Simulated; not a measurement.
# Polarisability and absorbance of two-dimensional TiSe2 (model structure)

Aim: how much light one layer of TiSe2 (model structure) absorbs, and at which energies. The structure is a model built here, which may or may not match a known phase.

Program: an electronic-structure code. Level of theory: DFT, PBE, plane-wave PAW, default files, scalar-relativistic, independent-particle optical response without local fields. Results are calculated unless marked as measured.

## Step 1: Set-up

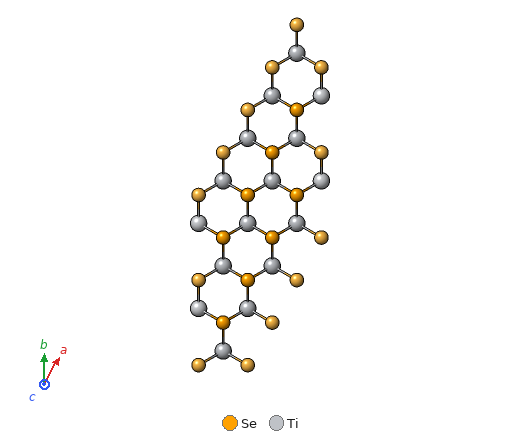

The starting structure, seen from above (selenium orange, titanium light grey). 3×2×1 cells are drawn. Some periodic images of atoms are drawn too.

The cell holds 3 atoms: 2 Se and 1 Ti. Cell: a = 3.592 Å, b = 6.222 Å, c = 30.260 Å, α = 90.0°, β = 90.0°, γ = 30.0°. All S replaced by Se in a single layer of TiS2. Vacuum lies along c. The height across the vacuum is the one that the program set for its solve, not the one typed.

## Step 2: Relaxation

The structure was built or cut out here, so it is relaxed before any spectrum is computed.

This step: DFT, PBE, plane-wave PAW, default files, scalar-relativistic, relaxation.

File input.yaml:

```yaml
crystal:
  lattice:
    - [3.59247676, 0.0, 0.0]
    - [5.38871512, 3.11117612, 0.0]
    - [0.0, 0.0, 19.01053585]
  atoms:
    - { symbol: Se, position: [0.0, 0.33333333, 0.41504123] }
    - { symbol: Se, position: [0.0, 0.33333333, 0.58495877] }
    - { symbol: Ti, position: [0.0, 0.0, 0.5] }
  periodic: [true, true, false]
kpoints:
  mp_grid: { grid: [14, 14, 1] }
scf:
  occupations: { method: fermi_dirac, width: 0.05 }
hamiltonian:
  xc: pbe
  pseudopotentials: { kind: paw }
output:
  forces: true
  stress: true
relax:
  f_tol: 0.02
  max_steps: 50
  cell: {}
```

Started as:

```sh
> dft run input.yaml --threads 4 --pin off --max-ram 8192MiB --backend cpu --events-out ev --progress --plain --runs-dir out
```

Numbers of over 12 decimals in the logs are rounded to 6 here.

The log of the run:

```text
Warning: crystal.periodic: the lattice vector that does not repeat stood 0.000° off the slab's normal, 19.011 Å along it as the deck builds it. The run solves the slab on a vector along the normal, 30.260 Å long, with every atom where it was (on the deck's vector they left 15.78 Å outside them, and the widest stretch free of ions among them is 1.62 Å). A fractional position that the run reports is one of the run's ce [...]
Warning: the atoms were moved onto the symmetric positions of the space group found under crystal.symmetry.tolerance 1.0e-5 (fractional; no operation is sought that the atoms, as they stand in a round, miss by more than twice it, and no atom is moved by as much as it), and the run uses the moved positions. Before a round's move an operation carried an atom to 2.39e-8 Å from where it should land, the largest such dist [...]
crystal.periodic: the lattice vector that does not repeat stood 0.000° off the slab's normal, 19.011 Å along it as the deck builds it. The run solves the slab on a vector along the normal, 30.260 Å long, with every atom where it was (on the deck's vector they left 15.78 Å outside them, and the widest stretch free of ions among them is 1.62 Å). A fractional position that the run reports is one of the run's cell, which [...]
Engine: dft, x86_64-unknown-linux-gnu
Pseudopotentials: kind: paw
Pseudopotential: Se, paw, valence charge 16, recommended cutoff 420 eV (normal), Se.paw
Pseudopotential: Ti, paw, valence charge 12, recommended cutoff 420 eV (normal), Ti.paw
Functional definition: PBE
  parameter kappa = 0.804
  parameter beta = 0.066725
  exchange = pbe_x(kappa = kappa, mu = beta*pi^2/3)
  correlation = pbe_c(beta = beta)
Crystal: 3 atoms, lattice volume = 338.216 Å³
Basis set: ecut = 420 eV, 6485 PW (Γ), exchange–correlation on 50×90×432 points (8 copies of the dense FFT grid, shifted against one another)
Bands: 27, of which v1, the nominal top of the filled ones, is band 22 counted from 1 (21 counted from 0)
Symmetry: 12 space group operations
Space group: P-6m2 (ITA 187), of the structure as read, at distance tolerance 7.0e-5 Å
k-points: 24 of 196 (time reversal used)
Non-local potential: Se, projectors of the file, l = 0: 2, l = 1: 2, l = 2: 3, l = 3: 1
Non-local potential: Ti, projectors of the file, l = 0: 3, l = 1: 2, l = 2: 3, l = 3: 1
PAW form: soft (Blöchl's): semilocal exchange-correlation on the pseudo side does not see the compensation charge
PAW one-centre angular grid: Se, 590 points (default); XC on 64 Gauss nodes
PAW one-centre angular grid: Ti, 590 points (default); XC on 64 Gauss nodes
Initial density: superposition of atomic densities (neutral atoms: chi_scale 0, normalization atom), corrected by the library's trained network
Initial wavefunctions: pseudopotential atomic-orbital guess
Functional: x = pbe(κ = 0.804, μ = 0.219515), c = pbe(β = 0.066725)
SCF iter   1: F=—  HF=-13440.780499 eV  |F-HF|=—  |Δ(HF+E_count)|=         —  Δρ=2.71e-3  dr2=2.32e-2  ethr=1.77e-3  ⟨swp⟩=11.3  Hψ=3671  notcnv=0
preconditioner: auto → Resta (q_TF=auto, 1.942 Å⁻¹)  ε∞=2.5  [insulator: Δε(μ)=0.691 eV  Ē_g=6.697 eV  σ=0.050 eV  W_gap=1.00  n_scr=18 (ndim 8)  ℏωp=8.1 eV  f_vac=0.771  D(μ)=0.01/eV (n_scr^D=0)  ε∞_Penn≈2.5  vacuum switching on, ρ_ref=3.3e-3 e/Å³]
SCF iter   2: F=—  HF=-13440.780033 eV  |F-HF|=—  |Δ(HF+E_count)|=   4.66e-4  Δρ=2.57e-3  dr2=3.03e-2  ethr=5.28e-5  ⟨swp⟩=3.3  Hψ=1522  notcnv=0
SCF iter   3: F=—  HF=-13440.780728 eV  |F-HF|=—  |Δ(HF+E_count)|=   6.95e-4  Δρ=1.98e-3  dr2=2.85e-2  ethr=5.28e-5  ⟨swp⟩=2.2  Hψ=958  notcnv=0
SCF iter   4: F=—  HF=-13440.778666 eV  |F-HF|=—  |Δ(HF+E_count)|=   2.06e-3  Δρ=6.47e-4  dr2=1.30e-3  ethr=5.28e-5  ⟨swp⟩=2.4  Hψ=851  notcnv=0
SCF iter   5: F=—  HF=-13440.779231 eV  |F-HF|=—  |Δ(HF+E_count)|=   5.65e-4  Δρ=7.86e-5  dr2=1.92e-5  ethr=2.96e-6  ⟨swp⟩=2.6  Hψ=902  notcnv=0
SCF iter   6: F=—  HF=-13440.779279 eV  |F-HF|=—  |Δ(HF+E_count)|=   4.85e-5  Δρ=2.68e-5  dr2=2.27e-6  ethr=4.35e-8  ⟨swp⟩=3.1  Hψ=1341  notcnv=0
SCF iter   7: F=—  HF=-13440.779281 eV  |F-HF|=—  |Δ(HF+E_count)|=   1.52e-6  Δρ=1.22e-5  dr2=1.05e-6  ethr=5.16e-9  ⟨swp⟩=3.1  Hψ=1141  notcnv=0
SCF iter   8: F=-13440.779281 eV  HF=-13440.779281 eV  |F-HF|=2.10e-8  |Δ(HF+E_count)|=   4.77e-8  Δρ=2.14e-6  dr2=9.82e-9  ethr=2.27e-10  ⟨swp⟩=5.5  Hψ=3038  notcnv=0
SCF 1 converged in 8 iterations: F = -13440.779281 eV  dr2 = 9.82e-9
  greatest PAW one-centre occupation: 1.000 electrons in one spin orbital (limit 2), on the Se atom at site 1 (counted from 0), in its partial waves of l = 2
relax step   1: F+E_penalty+E_count = -13440.77928078 eV  Δ(F+E_penalty+E_count) = +0.000e0 eV  max|allowed force component| = 2.399e-1 eV/Å  Δτ_max = 0.0000 Å  P = -2.811 N/m  Ω = 338.216 Å³  fix = [c, alpha, beta]  reactions: c -0.000 N/m  (8 SCF iters, dr2 threshold 1.00e-7 eV, accepted)
Crystal: 3 atoms, lattice volume = 321.228 Å³
Basis set: ecut = 420 eV, 6251 PW (Γ), exchange–correlation on 50×90×432 points (8 copies of the dense FFT grid, shifted against one another)
Initial density: handed on by an earlier stage of this run
Initial wavefunctions: those handed on with the density
iter 1 solved again at ethr=1.94e-4 eV; its pass at ethr=3.10e-3 eV (dr2=8.55e-2 eV) is discarded
SCF iter   1: F=—  HF=-13440.843983 eV  |F-HF|=—  |Δ(HF+E_count)|=         —  Δρ=2.66e-3  dr2=8.67e-2  ethr=1.94e-4  ⟨swp⟩=2.2  Hψ=4411  notcnv=0
preconditioner: auto → Resta (q_TF=auto, 1.959 Å⁻¹)  ε∞=2.4  [insulator: Δε(μ)=0.541 eV  Ē_g=6.884 eV  σ=0.050 eV  W_gap=0.99  n_scr=18 (ndim 8)  ℏωp=8.3 eV  f_vac=0.769  D(μ)=0.04/eV (n_scr^D=0)  ε∞_Penn≈2.4  vacuum switching on, ρ_ref=3.4e-3 e/Å³]
SCF iter   2: F=—  HF=-13440.858804 eV  |F-HF|=—  |Δ(HF+E_count)|=   1.48e-2  Δρ=5.83e-3  dr2=2.25e-1  ethr=1.94e-4  ⟨swp⟩=3.1  Hψ=1197  notcnv=0  recentre
SCF iter   3: F=—  HF=-13440.834728 eV  |F-HF|=—  |Δ(HF+E_count)|=   2.41e-2  Δρ=6.64e-4  dr2=5.79e-3  ethr=1.94e-4  ⟨swp⟩=2.8  Hψ=1021  notcnv=0
SCF iter   4: F=—  HF=-13440.833827 eV  |F-HF|=—  |Δ(HF+E_count)|=   9.00e-4  Δρ=2.52e-4  dr2=5.60e-4  ethr=1.32e-5  ⟨swp⟩=3.0  Hψ=1102  notcnv=0
SCF iter   5: F=—  HF=-13440.833740 eV  |F-HF|=—  |Δ(HF+E_count)|=   8.78e-5  Δρ=1.01e-4  dr2=7.83e-5  ethr=1.27e-6  ⟨swp⟩=3.0  Hψ=1072  notcnv=0
SCF iter   6: F=—  HF=-13440.833791 eV  |F-HF|=—  |Δ(HF+E_count)|=   5.17e-5  Δρ=6.12e-5  dr2=4.57e-5  ethr=1.78e-7  ⟨swp⟩=2.8  Hψ=1011  notcnv=0
SCF iter   7: F=—  HF=-13440.833784 eV  |F-HF|=—  |Δ(HF+E_count)|=   7.48e-6  Δρ=1.63e-5  dr2=2.45e-6  ethr=1.04e-7  ⟨swp⟩=2.5  Hψ=877  notcnv=0
SCF iter   8: F=—  HF=-13440.833783 eV  |F-HF|=—  |Δ(HF+E_count)|=   6.97e-7  Δρ=5.93e-6  dr2=4.72e-7  ethr=5.57e-9  ⟨swp⟩=3.4  Hψ=1353  notcnv=0
SCF iter   9: F=-13440.833783 eV  HF=-13440.833783 eV  |F-HF|=5.56e-9  |Δ(HF+E_count)|=   1.04e-7  Δρ=1.01e-6  dr2=9.57e-9  ethr=6.82e-10  ⟨swp⟩=6.3  Hψ=2598  notcnv=0
SCF 2 converged in 9 iterations: F = -13440.833783 eV  dr2 = 9.57e-9
  greatest PAW one-centre occupation: 1.000 electrons in one spin orbital (limit 2), on the Se atom at site 0 (counted from 0), in its partial waves of l = 2
relax step   2: F+E_penalty+E_count = -13440.83378315 eV  Δ(F+E_penalty+E_count) = -5.450e-2 eV  max|allowed force component| = 8.890e-2 eV/Å  Δτ_max = 0.0047 Å  P = -0.122 N/m  Ω = 321.228 Å³  energy of the carried Pulay correction = +2.345e-4 eV  fix = [c, alpha, beta]  reactions: c -0.000 N/m  (9 SCF iters, dr2 threshold 3.00e-7 eV, accepted)
Crystal: 3 atoms, lattice volume = 317.679 Å³
Basis set: ecut = 420 eV, 6215 PW (Γ), exchange–correlation on 50×90×432 points (8 copies of the dense FFT grid, shifted against one another)
iter 1 solved again at ethr=3.13e-6 eV; its pass at ethr=3.10e-3 eV (dr2=1.38e-3 eV) is discarded
SCF iter   1: F=—  HF=-13440.831831 eV  |F-HF|=—  |Δ(HF+E_count)|=         —  Δρ=6.39e-4  dr2=1.27e-3  ethr=3.13e-6  ⟨swp⟩=3.5  Hψ=4450  notcnv=0
preconditioner: auto → Resta (q_TF=auto, 1.962 Å⁻¹)  ε∞=2.4  [insulator: Δε(μ)=0.547 eV  Ē_g=6.936 eV  σ=0.050 eV  W_gap=0.99  n_scr=18 (ndim 8)  ℏωp=8.3 eV  f_vac=0.768  D(μ)=0.02/eV (n_scr^D=0)  ε∞_Penn≈2.4  vacuum switching on, ρ_ref=3.5e-3 e/Å³]
SCF iter   2: F=—  HF=-13440.831726 eV  |F-HF|=—  |Δ(HF+E_count)|=   1.05e-4  Δρ=4.96e-4  dr2=1.45e-3  ethr=2.88e-6  ⟨swp⟩=2.1  Hψ=870  notcnv=0
SCF iter   3: F=—  HF=-13440.831693 eV  |F-HF|=—  |Δ(HF+E_count)|=   3.30e-5  Δρ=4.32e-4  dr2=1.14e-3  ethr=2.88e-6  ⟨swp⟩=2.3  Hψ=828  notcnv=0
SCF iter   4: F=—  HF=-13440.831582 eV  |F-HF|=—  |Δ(HF+E_count)|=   1.11e-4  Δρ=8.45e-5  dr2=3.23e-5  ethr=2.60e-6  ⟨swp⟩=1.8  Hψ=727  notcnv=0
SCF iter   5: F=—  HF=-13440.831632 eV  |F-HF|=—  |Δ(HF+E_count)|=   5.07e-5  Δρ=2.49e-5  dr2=2.51e-6  ethr=7.34e-8  ⟨swp⟩=3.0  Hψ=1000  notcnv=0
SCF iter   6: F=-13440.831633 eV  HF=-13440.831633 eV  |F-HF|=1.45e-8  |Δ(HF+E_count)|=   8.07e-8  Δρ=5.24e-6  dr2=1.81e-7  ethr=6.82e-10  ⟨swp⟩=5.1  Hψ=3251  notcnv=0
SCF 3 converged in 6 iterations: F = -13440.831633 eV  dr2 = 1.81e-7
relax step   3: F+E_penalty+E_count = -13440.83163257 eV  Δ(F+E_penalty+E_count) = +2.151e-3 eV  max|allowed force component| = 1.800e-1 eV/Å  Δτ_max = 0.0257 Å  P = +0.077 N/m  Ω = 317.679 Å³  energy of the carried Pulay correction = +2.850e-4 eV  fix = [c, alpha, beta]  (6 SCF iters, dr2 threshold 3.00e-7 eV, rejected (line search))
[...]
relax step   4: F+E_penalty+E_count = -13440.83479154 eV  Δ(F+E_penalty+E_count) = -1.008e-3 eV  max|allowed force component| = 5.241e-4 eV/Å  Δτ_max = 0.0090 Å  P = +0.002 N/m  Ω = 319.659 Å³  energy of the carried Pulay correction = +2.568e-4 eV  fix = [c, alpha, beta]  reactions: c +0.000 N/m  (9 SCF iters, accepted)
Basis set: ecut = 420 eV, 6227 PW (Γ), exchange–correlation on 48×90×432 points (8 copies of the dense FFT grid, shifted against one another)
Initial wavefunctions: pseudopotential atomic-orbital guess (no wavefunctions were taken with the density)
iter 1 solved again at ethr=1.62e-6 eV; its pass at ethr=3.10e-3 eV (dr2=7.15e-4 eV) is discarded
SCF iter   1: F=—  HF=-13440.834434 eV  |F-HF|=—  |Δ(HF+E_count)|=         —  Δρ=2.11e-5  dr2=2.36e-7  ethr=1.62e-6  ⟨swp⟩=4.9  Hψ=5736  notcnv=0
eigensolver tolerance schedule: the retry pair's looser diagonalisation over-reported the residual by 3025.80 of it (diagonalisation noise at an unbounded share of the residual, at the tolerance the schedule requests for it); recorded, not acted on — ethr = c·dr2/N_el stays at c = 1.0e-1
preconditioner: auto → Resta (q_TF=auto, 1.960 Å⁻¹)  ε∞=2.4  [insulator: Δε(μ)=0.603 eV  Ē_g=6.942 eV  σ=0.050 eV  W_gap=1.00  n_scr=18 (ndim 8)  ℏωp=8.3 eV  f_vac=0.769  D(μ)=0.02/eV (n_scr^D=0)  ε∞_Penn≈2.4  vacuum switching on, ρ_ref=3.5e-3 e/Å³]
SCF iter   2: F=—  HF=-13440.834479 eV  |F-HF|=—  |Δ(HF+E_count)|=   4.55e-5  Δρ=1.10e-5  dr2=1.18e-7  ethr=5.37e-10  ⟨swp⟩=5.0  Hψ=1784  notcnv=0
SCF iter   3: F=—  HF=-13440.834479 eV  |F-HF|=—  |Δ(HF+E_count)|=   1.05e-7  Δρ=8.08e-6  dr2=3.36e-7  ethr=2.68e-10  ⟨swp⟩=2.6  Hψ=990  notcnv=0  recentre
SCF iter   4: F=—  HF=-13440.834479 eV  |F-HF|=—  |Δ(HF+E_count)|=   2.05e-8  Δρ=3.65e-6  dr2=4.31e-8  ethr=2.68e-10  ⟨swp⟩=2.7  Hψ=868  notcnv=0
SCF iter   5: F=—  HF=-13440.834479 eV  |F-HF|=—  |Δ(HF+E_count)|=   3.08e-9  Δρ=5.96e-7  dr2=4.17e-10  ethr=9.79e-11  ⟨swp⟩=1.9  Hψ=795  notcnv=0
SCF iter   6: F=—  HF=-13440.834479 eV  |F-HF|=—  |Δ(HF+E_count)|=  3.42e-10  Δρ=1.84e-7  dr2=7.66e-11  ethr=1.00e-12  ⟨swp⟩=3.3  Hψ=1430  notcnv=0
SCF iter   7: F=-13440.834479 eV  HF=-13440.834479 eV  |F-HF|=2.73e-11  |Δ(HF+E_count)|=    0.00e0  Δρ=5.29e-8  dr2=6.77e-12  ethr=1.00e-12  ⟨swp⟩=9.2  Hψ=3651  notcnv=0
SCF 5 converged in 7 iterations: F = -13440.834479 eV  dr2 = 6.77e-12
relax step   5: F+E_penalty+E_count = -13440.83447924 eV  Δ(F+E_penalty+E_count) = +3.123e-4 eV  max|allowed force component| = 3.983e-4 eV/Å  Δτ_max = 0.0000 Å  P = +0.005 N/m  Ω = 319.659 Å³  fix = [c, alpha, beta]  reactions: c +0.000 N/m  stress off target by 4.89e-3 N/m on what of the cell is left free  SCF on the basis re-selected at this cell (its energy is not comparable with the rows above)  (7 SCF iters)
basis re-selected at this cell: Δ(F+E_penalty+E_count) = +3.123e-4 eV, ΔP = +0.003 N/m vs the last step (what re-selecting the basis moved, of the pressure what is left beyond the Pulay correction that the steps carried, after the strain that the cell walked since its last selection, with what the two solves' SCF thresholds leave and, on support functions, any second-order correction that the steps lacked; it is no measure of the basis error at this ecutwfc). The dense FFT grid was sized anew with the basis: this SCF ran on 24×45×216 points, the steps before it on 25×45×216, so part of this shift can come from that change (see relax.cell in the input reference). [rest of the remark cut]
SCF converged after 7 iterations
Free energy (F): -13440.834479 eV
Harris-Foulkes:  -13440.834479 eV  (|F-HF|=2.73e-11)
Internal energy: -13440.834144 eV  (E = F + TS)
E sigma→0 (E₀):  -13440.834311 eV
Entropy (-TS):   -0.000336 eV (-0.112 meV/atom)
Fermi energy:    -5.865333 eV
--- Per-component energies (eV) ---
  E_band       = -1581.091382
  E_kinetic    = 508.860311
  E_local      = -103226.928102  (includes V_loc(G=0)·N_el)
  E_nonlocal   = -1184.489661
  E_hartree    = 51185.875565
  E_xc         = -306.389146
  E_vxc        = -318.889165  (∫ρ·V_xc dr)
  E_paw        = -4869.259506  (= ΣΔE_a)
  E_vpaw       = 268.605478  (= ΣTr[D̂ρ^β])
  E_aug_tail   = -0.001115  (compensation charges beyond the density's cutoff)
  E_ewald      = 44451.497510
  E_smearing   = -0.000336  (= −TS)
  E_closure    = 0.000000  (closes the sum)
  Σ components = -13440.834479   (vs F -13440.834479, Δ=0.00e0)
--- Forces (eV/Å), atoms counted from 1 ---
  atom   1  Se    -0.00000000    -0.00000000     0.00039834
  atom   2  Se    -0.00000000    -0.00000000    -0.00039834
  atom   3  Ti    -0.00000000     0.00000000     0.00000000
  max |Σ_I F_I| component: 1.41e-16 eV/Å
--- 2D stress c σ (N/m, compression-positive) ---
        0.004890      -0.000000      -0.000000
       -0.000000       0.004890       0.000000
       -0.000000       0.000000       0.000000
  P = ½ c Tr σ = 0.0049 N/m
--- Relaxed structure (4 steps of the walk, 3 accepted, 1 SCFs on fresh bases) ---
  F+E_penalty+E_count = -13440.83447924 eV   max|allowed force component| = 3.983e-4 eV/Å   (the final SCF, on the basis selected at the relaxed cell)
  cell:  # Å, volume = 319.6594 Å³
    - [3.492535, 1.1225770896907134e-8, 0]
    - [5.238802, 3.024624, 0]
    - [0, 0, 30.260447]
  atoms:
    - { symbol: Se, position: [-1.1102230246251565e-16, 0.333333, 0.260600] }
    - { symbol: Se, position: [-1.1102230246251565e-16, 0.333333, 0.367631] }
    - { symbol: Ti, position: [0, -1.2335811063042612e-17, 0.314115] }
```

Elapsed: 28 s, on 4 threads of AMD EPYC 7R13 (Zen 3), shared host; peak memory 0.83 GiB; 74 s of CPU time.

With the open boundary the program solves in a cell lengthened to 30.3 Å along the normal; volumes below are of that cell.

Step by step:

| step | energy less that of the first step (eV) | largest force component (eV/Å) | volume (Å³) |
| --- | --- | --- | --- |
| 1 | 0.0000 | 0.2399 | 338.22 |
| 2 | -0.0545 | 0.0889 | 321.23 |
| 3 | -0.0524 | 0.1800 | 317.68 |
| 4 | -0.0555 | 0.0005 | 319.66 |
| 5* | -0.0552 | 0.0004 | 319.66 |

Relaxation steps marked * repeat the geometry before them on a plane-wave basis chosen anew for their cell, so energy and pressure can jump there. Relaxation step 3 was tried and not accepted.

The run keeps the 12 symmetry operations that it works with, so distortions that break them were not tested.

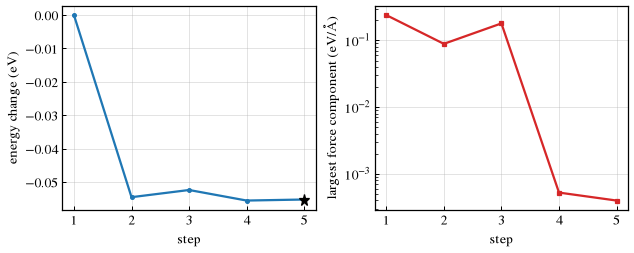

Energy and largest force along the relaxation. Stars mark steps on a basis chosen anew.

| cell as run | before | after | change |
| --- | --- | --- | --- |
| a (Å) | 3.592 | 3.493 | -2.8 % |
| b (Å) | 6.222 | 6.049 | -2.8 % |

Final coordinates:

```xyz
3
Lattice="3.4925 0.0000 0.0000 5.2388 3.0246 0.0000 0.0000 0.0000 30.2604" Properties=species:S:1:pos:R:3
Se    1.7463    1.0082    7.8859
Se    1.7463    1.0082   11.1247
Ti    0.0000    0.0000    9.5053
```

The relaxation ends with a largest force component of 4.0e-4 eV/Å.

[end of part 1 of 2]

[Logs are printed without paths, hosts, clocks, repeated set-up lines and the standing remarks that a program may print on its own settings, such as how far it seeks lower states.]

[Hosts, paths, dates, database ids (printed as entryN), source tags and the programs' standing remarks are cut or masked in the printed files.]
